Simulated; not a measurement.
# Geometry relaxation of GaP (part 1 of 2)

The run: geometry relaxation of GaP (P1, 32 atoms in the cell). Method and program: DFT PBE, scalar-relativistic, plane waves, PAW, no spin polarisation.

The structure derives from a Materials Project entry. It belongs to a series of runs on one base structure; here: the perfect supercell shaken and relaxed.

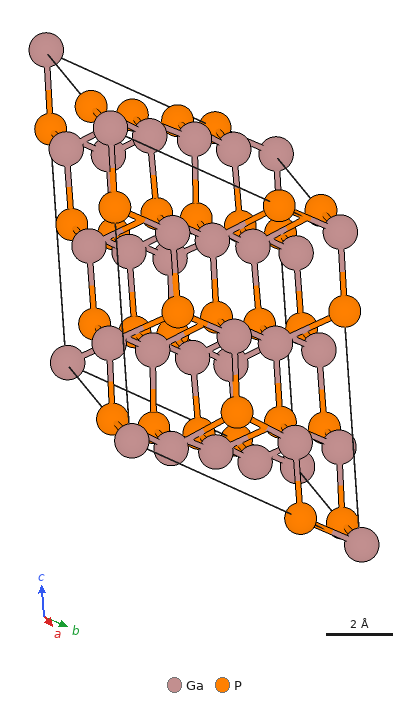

*The starting structure (ball-and-stick view of the cell of the calculation, seen slightly off an axis).*

Input:
```yaml
crystal:
  lattice:
    - [-5.5051169769, 5.5051169769, 5.5051169769]
    - [5.5051169769, -5.5051169769, 5.5051169769]
    - [5.5051169769, 5.5051169769, -5.5051169769]
  atoms:
    - { symbol: Ga, position: [0.5071846005, 0.5117102866, 0.0130737877] }
    - { symbol: Ga, position: [0.4983401138, 0.7435371316, 0.7452712116] }
    - { symbol: Ga, position: [0.5126693633, 0.0039917736, 0.5042280675] }
    - { symbol: Ga, position: [0.7419358429, 0.2498776992, -0.0043625028] }
    - { symbol: Ga, position: [0.5036461987, 0.2600424547, 0.2544219551] }
    - { symbol: Ga, position: [0.7456044171, 0.498025538, 0.7447493256] }
    - { symbol: Ga, position: [0.7466520451, 0.7491168352, 0.4993267373] }
    - { symbol: Ga, position: [0.001056467, 0.0074239388, 0.0044541156] }
    - { symbol: Ga, position: [0.7571588504, -0.000270263, 0.2529089611] }
    - { symbol: Ga, position: [0.0099506484, 0.2519187601, 0.7532638251] }
    - { symbol: Ga, position: [0.0061384772, 0.4977869728, 0.5027873556] }
    - { symbol: Ga, position: [0.2562996985, 0.750906472, -0.0025231609] }
    - { symbol: Ga, position: [-0.0060322222, 0.7418074963, 0.2415401545] }
    - { symbol: Ga, position: [0.2516389693, 0.0004535067, 0.7481461776] }
    - { symbol: Ga, position: [0.245675655, 0.2521862222, 0.5024030326] }
    - { symbol: Ga, position: [0.2528057135, 0.5031392958, 0.2482678471] }
    - { symbol: P, position: [0.2545782814, 0.5081055039, 0.0080131304] }
    - { symbol: P, position: [0.250998729, 0.7579199464, 0.7524969802] }
    - { symbol: P, position: [0.2619752375, -0.0006605935, 0.5088296538] }
    - { symbol: P, position: [0.4966229969, 0.2430342519, -0.0011523952] }
    - { symbol: P, position: [0.2526553762, 0.252250804, 0.2470706901] }
    - { symbol: P, position: [0.5006402992, 0.4971809367, 0.752688013] }
    - { symbol: P, position: [0.499385176, 0.7488605004, 0.4991208791] }
    - { symbol: P, position: [0.7512272273, -0.0067983294, 0.0066363033] }
    - { symbol: P, position: [0.507639436, 0.0063850273, 0.2543697855] }
    - { symbol: P, position: [0.7549230559, 0.2540409393, 0.7514483201] }
    - { symbol: P, position: [0.7483881366, 0.4924279236, 0.497413362] }
    - { symbol: P, position: [-0.0137737039, 0.745104654, -0.0023545425] }
    - { symbol: P, position: [0.7469731696, 0.7471035538, 0.2463248557] }
    - { symbol: P, position: [0.0009646265, 0.0028554827, 0.7495600133] }
    - { symbol: P, position: [0.0009064607, 0.2538008344, 0.498288206] }
    - { symbol: P, position: [-0.0044044019, 0.4899774589, 0.2547647143] }
basis:
  ecutwfc: 420
  xc_grid: 2
kpoints:
  mp_grid: { grid: [2, 2, 2], shift: [0.5, 0.5, 0.5] }
hamiltonian:
  xc: pbe
scf:
  occupations: { method: gaussian, width: 0.02 }
output:
  forces: true
  stress: false
  eigenvalues: true
relax:
  adjacent_minimum: "off"
  f_tol: 0.03
  max_steps: 25
```

Run as:
```bash
dft run input.yaml --threads 8 --pin off --max-ram 16384MiB --backend cpu --events-out ev --progress --plain --runs-dir out
```

Output:
```
Engine: dft, aarch64-unknown-linux-gnu
Pseudopotentials: kind: paw
Pseudopotential: Ga, paw, valence charge 13, recommended cutoff 420 eV (normal), Ga.paw
Pseudopotential: P, paw, valence charge 5, recommended cutoff 420 eV (normal), P.paw
Functional definition: PBE
  parameter kappa = 0.804
  parameter beta = 0.06672455060314922
  exchange = pbe_x(kappa = kappa, mu = beta*pi^2/3)
  correlation = pbe_c(beta = beta)
Crystal: 32 atoms, lattice volume = 667.359 Å³
Basis set: ecut = 420 eV, 13067 PW (Γ), exchange–correlation on 128×128×128 points (8 copies of the dense FFT grid, shifted against one another)
Bands: 176, of which v1, the nominal top of the filled ones, is band 144 counted from 1 (143 counted from 0)
Symmetry: 1 space group operations
Space group: P1 (ITA 1), of the structure as read, at distance tolerance 8.7e-5 Å
k-points: 4 of 8 (time reversal used)
Non-local potential: Ga, projectors of the file, l = 0: 2, l = 1: 2, l = 2: 3, l = 3: 1
Non-local potential: P, projectors of the file, l = 0: 2, l = 1: 2, l = 2: 2
PAW form: soft (Blöchl's): semilocal exchange-correlation on the pseudo side does not see the compensation charge
PAW one-centre angular grid: Ga, 590 points (default); XC on 64 Gauss nodes
PAW one-centre angular grid: P, 110 points (default); XC on 64 Gauss nodes
Initial density: superposition of atomic densities (neutral atoms: chi_scale 0, normalization atom), corrected by the library's trained network
Initial wavefunctions: pseudopotential atomic-orbital guess
Functional: x = pbe(κ = 0.804, μ = 0.2195149727645171), c = pbe(β = 0.06672455060314922)
SCF iter   1: F=—  HF=-72632.127259 eV  |F-HF|=—  |Δ(HF+E_count)|=         —  Δρ=1.36e-3  dr2=1.98e-2  ethr=1.77e-3  ⟨swp⟩=7.5  Hψ=2967  notcnv=0  defer=1
preconditioner: auto → Resta (q_TF=auto, 2.372 Å⁻¹)  ε∞=4.1  [insulator: Δε(μ)=2.072 eV  Ē_g=13.806 eV  σ=0.020 eV  W_gap=1.00  n_scr=140 (ndim 8)  ℏωp=24.4 eV  f_vac=0.016  D(μ)=0.00/eV (n_scr^D=0)  ε∞_Penn≈4.1]
SCF iter   2: F=—  HF=-72632.093601 eV  |F-HF|=—  |Δ(HF+E_count)|=   3.37e-2  Δρ=9.62e-4  dr2=6.15e-3  ethr=6.88e-6  ⟨swp⟩=3.0  Hψ=1534  notcnv=0  defer=106
SCF iter   3: F=—  HF=-72632.093194 eV  |F-HF|=—  |Δ(HF+E_count)|=   4.07e-4  Δρ=3.93e-4  dr2=1.75e-3  ethr=2.14e-6  ⟨swp⟩=2.0  Hψ=918  notcnv=0  defer=106
SCF iter   4: F=—  HF=-72632.093864 eV  |F-HF|=—  |Δ(HF+E_count)|=   6.70e-4  Δρ=1.75e-4  dr2=1.92e-4  ethr=6.07e-7  ⟨swp⟩=2.0  Hψ=854  notcnv=0  defer=106
SCF iter   5: F=—  HF=-72632.094049 eV  |F-HF|=—  |Δ(HF+E_count)|=   1.85e-4  Δρ=4.23e-5  dr2=1.86e-5  ethr=6.66e-8  ⟨swp⟩=2.0  Hψ=1174  notcnv=0  defer=106
SCF iter   6: F=-72632.094081 eV  HF=-72632.094081 eV  |F-HF|=3.73e-7  |Δ(HF+E_count)|=   3.20e-5  Δρ=1.50e-5  dr2=1.25e-6  ethr=6.46e-9  ⟨swp⟩=11.5  Hψ=3140  notcnv=0
SCF 1 converged in 6 iterations: F = -72632.094081 eV  dr2 = 1.25e-6
  greatest PAW one-centre occupation: 0.994 electrons in one spin orbital (limit 2), on the Ga atom at site 11 (counted from 0), in its partial waves of l = 2
relax step   1: F+E_penalty+E_count = -72632.09408062 eV  Δ(F+E_penalty+E_count) = +0.000e0 eV  max|allowed force component| = 1.355e0 eV/Å  Δτ_max = 0.0000 Å  (6 SCF iters, dr2 threshold 2.25e-5 eV, accepted)
Initial density: handed on by an earlier stage of this run
Initial wavefunctions: those handed on with the density
iter 1 solved again at ethr=5.25e-5 eV; its pass at ethr=3.10e-3 eV (dr2=1.51e-1 eV) is discarded
SCF iter   1: F=—  HF=-72632.865631 eV  |F-HF|=—  |Δ(HF+E_count)|=         —  Δρ=6.10e-3  dr2=1.51e-1  ethr=5.25e-5  ⟨swp⟩=2.0  Hψ=2349  notcnv=0  defer=106
preconditioner: auto → Resta (q_TF=auto, 2.372 Å⁻¹)  ε∞=4.1  [insulator: Δε(μ)=2.271 eV  Ē_g=13.829 eV  σ=0.020 eV  W_gap=1.00  n_scr=140 (ndim 8)  ℏωp=24.4 eV  f_vac=0.011  D(μ)=0.00/eV (n_scr^D=0)  ε∞_Penn≈4.1]
SCF iter   2: F=—  HF=-72632.847909 eV  |F-HF|=—  |Δ(HF+E_count)|=   1.77e-2  Δρ=3.22e-3  dr2=3.86e-2  ethr=5.25e-5  ⟨swp⟩=3.0  Hψ=725  notcnv=0  defer=106
SCF iter   3: F=—  HF=-72632.846632 eV  |F-HF|=—  |Δ(HF+E_count)|=   1.28e-3  Δρ=4.28e-4  dr2=1.10e-3  ethr=1.34e-5  ⟨swp⟩=3.0  Hψ=916  notcnv=0  defer=106
SCF iter   4: F=—  HF=-72632.846779 eV  |F-HF|=—  |Δ(HF+E_count)|=   1.47e-4  Δρ=2.05e-4  dr2=2.17e-4  ethr=3.80e-7  ⟨swp⟩=2.0  Hψ=1254  notcnv=0  defer=106
SCF iter   5: F=—  HF=-72632.846651 eV  |F-HF|=—  |Δ(HF+E_count)|=   1.28e-4  Δρ=6.27e-5  dr2=2.61e-5  ethr=7.54e-8  ⟨swp⟩=2.0  Hψ=1174  notcnv=0  defer=106
SCF iter   6: F=-72632.846666 eV  HF=-72632.846662 eV  |F-HF|=4.34e-6  |Δ(HF+E_count)|=   1.09e-5  Δρ=2.24e-5  dr2=3.94e-6  ethr=9.08e-9  ⟨swp⟩=14.2  Hψ=3385  notcnv=0
SCF 2 converged in 6 iterations: F = -72632.846666 eV  dr2 = 3.94e-6
  greatest PAW one-centre occupation: 0.994 electrons in one spin orbital (limit 2), on the Ga atom at site 0 (counted from 0), in its partial waves of l = 2
relax step   2: F+E_penalty+E_count = -72632.84666593 eV  Δ(F+E_penalty+E_count) = -7.526e-1 eV  max|allowed force component| = 4.134e-1 eV/Å  Δτ_max = 0.1497 Å  (6 SCF iters, dr2 threshold 1.00e-4 eV, accepted)
SCF iter   1: F=—  HF=-72632.935111 eV  |F-HF|=—  |Δ(HF+E_count)|=         —  Δρ=3.32e-3  dr2=2.69e-2  ethr=1.01e-4  ⟨swp⟩=6.2  Hψ=2045  notcnv=0  defer=106
preconditioner: auto → Resta (q_TF=auto, 2.372 Å⁻¹)  ε∞=4.1  [insulator: Δε(μ)=2.304 eV  Ē_g=13.833 eV  σ=0.020 eV  W_gap=1.00  n_scr=140 (ndim 8)  ℏωp=24.4 eV  f_vac=0.011  D(μ)=0.00/eV (n_scr^D=0)  ε∞_Penn≈4.1]
SCF iter   2: F=—  HF=-72632.932100 eV  |F-HF|=—  |Δ(HF+E_count)|=   3.01e-3  Δρ=1.64e-3  dr2=5.77e-3  ethr=9.35e-6  ⟨swp⟩=3.0  Hψ=1408  notcnv=0  defer=106
SCF iter   3: F=—  HF=-72632.932888 eV  |F-HF|=—  |Δ(HF+E_count)|=   7.88e-4  Δρ=2.11e-4  dr2=2.19e-4  ethr=2.00e-6  ⟨swp⟩=2.0  Hψ=1166  notcnv=0  defer=106
SCF iter   4: F=—  HF=-72632.932956 eV  |F-HF|=—  |Δ(HF+E_count)|=   6.82e-5  Δρ=9.59e-5  dr2=4.69e-5  ethr=7.59e-8  ⟨swp⟩=2.0  Hψ=1174  notcnv=0  defer=106
SCF iter   5: F=-72632.932923 eV  HF=-72632.932923 eV  |F-HF|=4.61e-7  |Δ(HF+E_count)|=   3.29e-5  Δρ=2.73e-5  dr2=4.28e-6  ethr=3.71e-9  ⟨swp⟩=14.5  Hψ=3839  notcnv=0
SCF 3 converged in 5 iterations: F = -72632.932923 eV  dr2 = 4.28e-6
  greatest PAW one-centre occupation: 0.994 electrons in one spin orbital (limit 2), on the Ga atom at site 12 (counted from 0), in its partial waves of l = 2
relax step   3: F+E_penalty+E_count = -72632.93292284 eV  Δ(F+E_penalty+E_count) = -8.626e-2 eV  max|allowed force component| = 7.853e-3 eV/Å  Δτ_max = 0.0696 Å  (5 SCF iters, dr2 threshold 1.07e-5 eV, accepted)
iter 1 solved again at ethr=1.49e-9 eV; its pass at ethr=3.10e-3 eV (dr2=4.29e-6 eV) is discarded
SCF iter   1: F=—  HF=-72632.932884 eV  |F-HF|=—  |Δ(HF+E_count)|=         —  Δρ=2.74e-5  dr2=4.29e-6  ethr=1.49e-9  ⟨swp⟩=1.0  Hψ=1656  notcnv=0
preconditioner: auto → Resta (q_TF=auto, 2.372 Å⁻¹)  ε∞=4.1  [insulator: Δε(μ)=2.303 eV  Ē_g=13.819 eV  σ=0.020 eV  W_gap=1.00  n_scr=140 (ndim 8)  ℏωp=24.4 eV  f_vac=0.011  D(μ)=0.00/eV (n_scr^D=0)  ε∞_Penn≈4.1]
SCF iter   2: F=—  HF=-72632.932924 eV  |F-HF|=—  |Δ(HF+E_count)|=   4.02e-5  Δρ=1.50e-5  dr2=1.50e-6  ethr=1.49e-9  ⟨swp⟩=2.0  Hψ=1158  notcnv=0
SCF iter   3: F=—  HF=-72632.932925 eV  |F-HF|=—  |Δ(HF+E_count)|=   8.72e-7  Δρ=8.83e-6  dr2=6.23e-7  ethr=5.21e-10  ⟨swp⟩=2.0  Hψ=1007  notcnv=0
SCF iter   4: F=-72632.932926 eV  HF=-72632.932926 eV  |F-HF|=1.60e-8  |Δ(HF+E_count)|=   7.87e-7  Δρ=1.51e-6  dr2=1.79e-8  ethr=3.47e-11  ⟨swp⟩=4.2  Hψ=2941  notcnv=0
SCF 4 converged in 4 iterations: F = -72632.932926 eV  dr2 = 1.79e-8
relax step   4: F+E_penalty+E_count = -72632.93292559 eV  Δ(F+E_penalty+E_count) = -2.749e-6 eV  max|allowed force component| = 7.918e-3 eV/Å  Δτ_max = 0.0000 Å  (4 SCF iters, accepted)
```

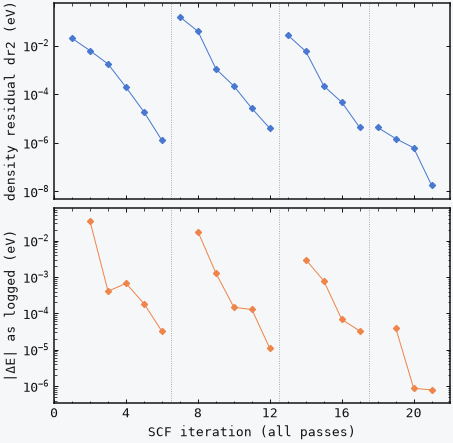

*Convergence of the self-consistent field: density residual dr2 and size of the energy change against the SCF iteration. The dotted lines part the SCF passes of the relaxation: geometry steps, rejected trials and re-solves on a re-selected basis.*

The passes take 6, 6, 5 and 4 iterations.

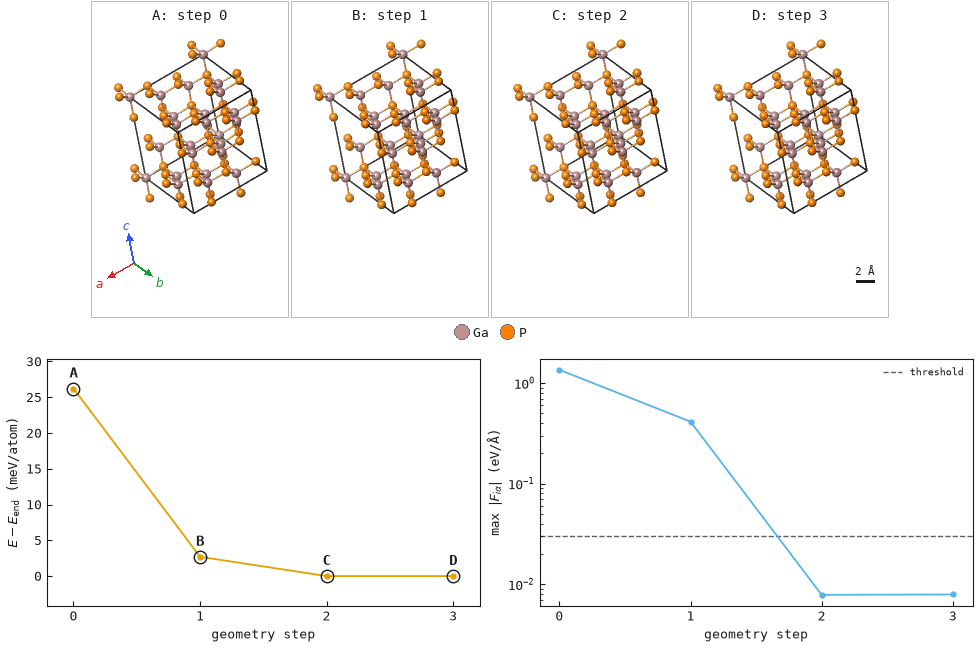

*Frames of the relaxation (ball-and-stick view of the cell of the calculation, with bonded neighbours outside it, seen at an oblique angle) above the curves, on which the letters mark them (the first geometry is step 0 here and step 1 in the log).*

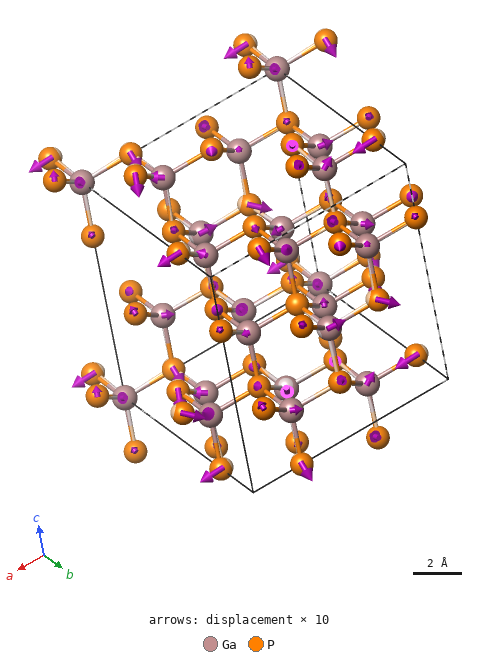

*Start (faint) and end (solid) with the displacements as pink arrows, magnified 10 times (ball-and-stick view of the cell of the calculation, with bonded neighbours outside it, seen at an oblique angle).*

After 3 geometry steps the energy has fallen by 26.2 meV per atom. Largest force component: 1.4 eV/Å at the start, 0.0079 eV/Å at the end. The largest moves, 0.12 Å, are those of P28 and P32. Largest moves by element: P 0.12 Å, Ga 0.10 Å. The cell doesn't change. Distances before and after: Ga12–P28 2.558 → 2.383 Å, Ga13–P19 2.522 → 2.384 Å, Ga1–P29 2.252 → 2.382 Å, Ga4–P24 2.514 → 2.384 Å. Among the angles that change: P24–Ga4–P32 103.9° → 109.4°, Ga4–P32–Ga13 104.4° → 109.4°, Ga4–P32–Ga11 114.2° → 109.5°. The space group (tolerance 0.01 Å) goes from P1 (No. 1) to F-43m (No. 216). (Atoms are counted from 1 in the order of the input.)

```
SCF converged after 4 iterations
Free energy (F): -72632.932926 eV
Harris-Foulkes:  -72632.932926 eV  (|F-HF|=1.60e-8)
Internal energy: -72632.932926 eV  (E = F + TS)
E sigma→0 (E₀):  -72632.932926 eV
Fermi energy:    7.249363 eV
--- Per-component energies (eV) ---
  E_band       = -1018.621710
  E_kinetic    = 2966.319458
  E_local      = -35527.482630  (includes V_loc(G=0)·N_el)
  E_nonlocal   = 7341.274646
  E_hartree    = 16402.761728
  E_xc         = -2085.051733
  E_vxc        = -1894.650477  (∫ρ·V_xc dr)
  E_paw        = -40936.799811  (= ΣΔE_a)
  E_vpaw       = -6709.605227  (= ΣTr[D̂ρ^β])
  E_aug_tail   = -0.001381  (compensation charges beyond the density's cutoff)
  E_ewald      = -20793.953203
  E_smearing   = -0.000000  (= −TS)
  E_closure    = 0.000000  (closes the sum)
  Σ components = -72632.932926   (vs F -72632.932926, Δ=0.00e0)
--- Forces (eV/Å), atoms counted from 1 ---
  atom   1  Ga    -0.00703740    -0.00791818    -0.00686748
  atom   2  Ga     0.00239502    -0.00107704     0.00236305
  atom   3  Ga    -0.00349589    -0.00204978    -0.00152459
  atom   4  Ga    -0.00538284     0.00397556     0.00547170
  atom   5  Ga     0.00089252    -0.00463591     0.00033348
  atom   6  Ga     0.00181723     0.00137064     0.00012195
  atom   7  Ga    -0.00274256     0.00120686     0.00377450
  atom   8  Ga    -0.00347496    -0.00254479    -0.00231490
  atom   9  Ga     0.00268664     0.00451436    -0.00197045
  atom  10  Ga     0.00313016    -0.00260016     0.00242580
  atom  11  Ga     0.00032309    -0.00056407    -0.00121238
  atom  12  Ga    -0.00042627     0.00104465     0.00197205
  atom  13  Ga     0.00552519     0.00003342    -0.00097352
  atom  14  Ga     0.00358227     0.00218751    -0.00032546
  atom  15  Ga    -0.00273934     0.00200678     0.00341782
  atom  16  Ga     0.00340426     0.00257482    -0.00092942
  atom  17  P      0.00024447    -0.00068857     0.00039425
  atom  18  P      0.00110276     0.00011686    -0.00012565
  atom  19  P      0.00089245     0.00145182     0.00098375
  atom  20  P     -0.00184698     0.00233413    -0.00014679
  atom  21  P     -0.00077949    -0.00082334    -0.00060238
  atom  22  P     -0.00001473     0.00009376     0.00069269
  atom  23  P     -0.00082059     0.00038293     0.00014671
  atom  24  P     -0.00093490     0.00186493    -0.00097591
  atom  25  P     -0.00071016    -0.00003692    -0.00051656
  atom  26  P     -0.00032240    -0.00061735    -0.00133331
  atom  27  P      0.00010818    -0.00136692    -0.00133476
  atom  28  P      0.00130607     0.00037384    -0.00286238
  atom  29  P      0.00054955     0.00102011     0.00060677
  atom  30  P      0.00084254    -0.00076079     0.00010043
  atom  31  P      0.00092479    -0.00060769     0.00150315
  atom  32  P      0.00099997    -0.00026576    -0.00027751
  max |Σ_I F_I| component: 1.47e-5 eV/Å
--- Band table (eV) ---
  k-point 0: bands = ["-7.8542", "-7.8541", "-7.8540", "-7.8540", "-7.8540", "-7.8539", "-7.8539", "-7.8539", "-7.8539", "-7.8538", "-7.8538", "-7.8537", "-7.8085", "-7.8085", "-7.8085", "-7.8084", "-7.7564", "-7.7564", "-7.7564", "-7.7564", "-7.7563", "-7.7563", "-7.7563", "-7.7563", "-7.7344", "-7.7344", "-7.7344", "-7.7343", "-7.7343", "-7.7343", "-7.7343", "-7.7342", "-7.7342", "-7.7342", "-7.7342", "-7.7341", "-7.7274", "-7.7274", "-7.7274", "-7.7274",
      "-7.7274", "-7.7273", "-7.7273", "-7.7273", "-7.7273", "-7.7272", "-7.7272", "-7.7272", "-7.6921", "-7.6921", "-7.6921", "-7.6920", "-7.6920", "-7.6920", "-7.6919", "-7.6919", "-7.6919", "-7.6918", "-7.6918", "-7.6918", "-7.6780", "-7.6780", "-7.6778", "-7.6778", "-7.6778", "-7.6778", "-7.6777", "-7.6777", "-7.6677", "-7.6677", "-7.6677", "-7.6676", "-7.6675", "-7.6675", "-7.6675", "-7.6675", "-7.6675", "-7.6674", "-7.6674", "-7.6674",
      "-4.8121", "-4.8119", "-4.8118", "-4.8117", "-3.2743", "-3.2741", "-3.2741", "-3.2740", "-3.2739", "-3.2738", "-3.2737", "-3.2737", "-3.2736", "-3.2735", "-3.2734", "-3.2732", "0.7023", "0.7025", "0.7028", "0.7030", "0.7031", "0.7032", "0.7035", "0.7036", "0.7036", "0.7039", "0.7041", "0.7043", "2.9031", "2.9033", "2.9034", "2.9036", "3.5975", "3.5976", "3.5977", "3.5978", "3.5979", "3.5980", "3.5982", "3.5982",
      "3.5983", "3.5984", "3.5986", "3.5989", "4.7616", "4.7618", "4.7618", "4.7620", "4.7621", "4.7623", "4.7624", "4.7625", "4.7626", "4.7628", "4.7630", "4.7632", "6.0790", "6.0791", "6.0793", "6.0794", "6.0795", "6.0796", "6.0798", "6.0799", "8.7666", "8.7669", "8.7670", "8.7672", "9.1824", "9.1826", "9.1828", "9.1829", "9.1832", "9.1833", "9.1835", "9.1836", "9.1838", "9.1839", "9.1841", "9.1844",
      "11.4372", "11.4373", "11.4376", "11.4377", "11.4377", "11.4378", "11.4380", "11.4380", "11.5611", "11.5615", "11.5617", "11.5620", "11.5622", "11.5626", "11.5627", "11.5631"]
```

The PBE relaxation behind this (32 atoms in its input) took 39 s on 8 threads of Arm Neoverse V2, with a peak memory of 2.3 GiB. The host was shared with other jobs. The program was a development build.
